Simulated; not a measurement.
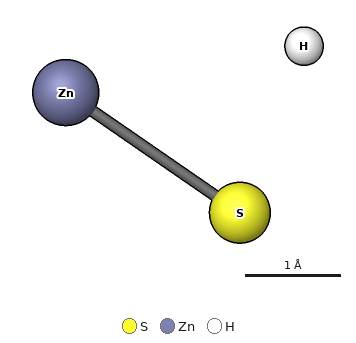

Figure 1. The structure as given in the input (ball-and-stick view, seen on its broad side). Sticks mark near contacts. Bond lengths as drawn: S–Zn 2.25 Å.

**Run report: ZnHS, single-point calculation**

The run: single-point calculation of ZnHS, multiplicity 2. Method and program: UHF-CCSD(T), frozen core/def2-TZVPP.

The geometry: rigid move from PBE0-D4/def2-TZVP.

Input file:
```yaml
crystal:
  periodic: [false, false, false]
  atoms:
    - {symbol: S, position_ang: [-0.593964, 0.548094, -0.278551]}
    - {symbol: Zn, position_ang: [1.221525, -0.404282, 0.638343]}
    - {symbol: H, position_ang: [-0.844197, -1.292544, -0.586971]}
basis:
  gaussian: {orbitals: def2-TZVPP}
magnetization: {spin_polarized: true, initial_magnetization: 1}
correlation: {method: ccsd_t}
scf: {omitted_lower_state_checks: [cluster_reference]}
```

What the program printed:
```
Functional definition: HF
  name "HF"
  cite "Fock, Z. Phys. 61, 126 (1930) doi:10.1007/BF01340294"
  parent pbe
  exchange = exact_x
  correlation = 0
these checks for a lower state are left out or cut short: cluster_reference
771 factors; integrals over basis functions are off by at most 1.3e-3 eV
mean field evaluation 1: about -59206.7527 eV, gradient 1.2e1 eV
mean field evaluation 2: about -59206.7623 eV, gradient 1.2e1 eV
mean field evaluation 4: about -59208.2610 eV, gradient 2.7e0 eV
mean field evaluation 8: about -59208.4568 eV, gradient 2.4e-1 eV
mean field evaluation 16: about -59208.4974 eV, gradient 3.5e-1 eV
mean field evaluation 32: about -59208.4817 eV, gradient 8.3e-6 eV
mean field -59208.50593480 eV, -2175.8724601372 hartree, gradient 3.4e-6 eV, S^2 0.980545; 4 other end points of the search recorded, 0 dependent functions left out
10 core orbitals not correlated: weight in the atoms' cores, before any rotation towards them, 1.000 or more for the frozen orbitals, at most 0.000 for the correlated occupied ones
reference -59208.50593480 eV, -2175.8724601372 hartree; 14, 13 occupied and 96, 97 virtual orbitals, 771 factors
second order -26.71608476 eV of doubles, -0.00000000 eV of singles
cycle   1  -23.92864906 eV  change     2.8e0 eV  update   1.5e-1
cycle   2  -25.05676677 eV  change    -1.1e0 eV  update   7.9e-2
cycle   3  -25.38304481 eV  change   -3.3e-1 eV  update   4.5e-2
cycle   4  -25.36612737 eV  change    1.7e-2 eV  update   2.8e-2
cycle   5  -25.39392366 eV  change   -2.8e-2 eV  update   1.6e-2
cycle   6  -25.42494761 eV  change   -3.1e-2 eV  update   6.7e-3
cycle   7  -25.42770676 eV  change   -2.8e-3 eV  update   2.7e-3
cycle   8  -25.42699344 eV  change    7.1e-4 eV  update   1.3e-3
cycle   9  -25.42848897 eV  change   -1.5e-3 eV  update   6.3e-4
cycle  10  -25.42879711 eV  change   -3.1e-4 eV  update   2.7e-4
cycle  11  -25.42825621 eV  change    5.4e-4 eV  update   1.4e-4
cycle  12  -25.42858778 eV  change   -3.3e-4 eV  update   7.1e-5
cycle  13  -25.42861215 eV  change   -2.4e-5 eV  update   3.6e-5
cycle  14  -25.42855177 eV  change    6.0e-5 eV  update   1.7e-5
cycle  15  -25.42860351 eV  change   -5.2e-5 eV  update   9.5e-6
cycle  16  -25.42859161 eV  change    1.2e-5 eV  update   5.7e-6
```

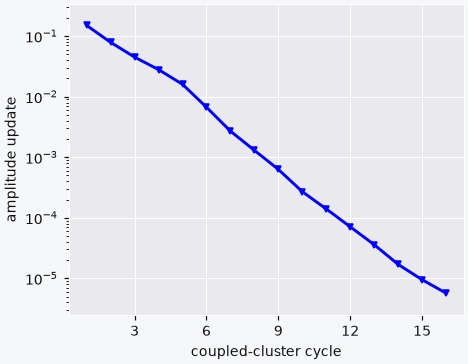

Figure 2. Convergence of the coupled-cluster equations: amplitude update against the coupled-cluster cycle. The residual falls at every step.

```
perturbative correction -0.75719854 eV, -0.0278265330 hartree
Total energy: -59234.69172494 eV, -2176.8347701756 hartree
Checks for a lower state left out: cluster_reference
```

Results in brief:

```json
{"quantity": "outcome", "value": "converged"}
{"quantity": "total energy", "value": "−59234.6917 eV"}
{"quantity": "mean-field energy", "value": "−59208.5059 eV"}
{"quantity": "CCSD correlation", "value": "−25.4286 eV"}
{"quantity": "(T) correction", "value": "−0.7572 eV"}
{"quantity": "T1 diagnostic", "value": "0.038"}
{"quantity": "⟨S²⟩", "value": "0.981"}
{"quantity": "SCF solution under orbital rotations", "value": "stable"}
{"quantity": "hardware", "value": "4 CPU threads, shared host"}
{"quantity": "wall time", "value": "14 s (CPU time 53 s)"}
{"quantity": "peak memory", "value": "0.89 GiB"}
```

Remarks:

⟨S²⟩ is 0.98 against 0.75 for a pure state: the solution is spin-contaminated.
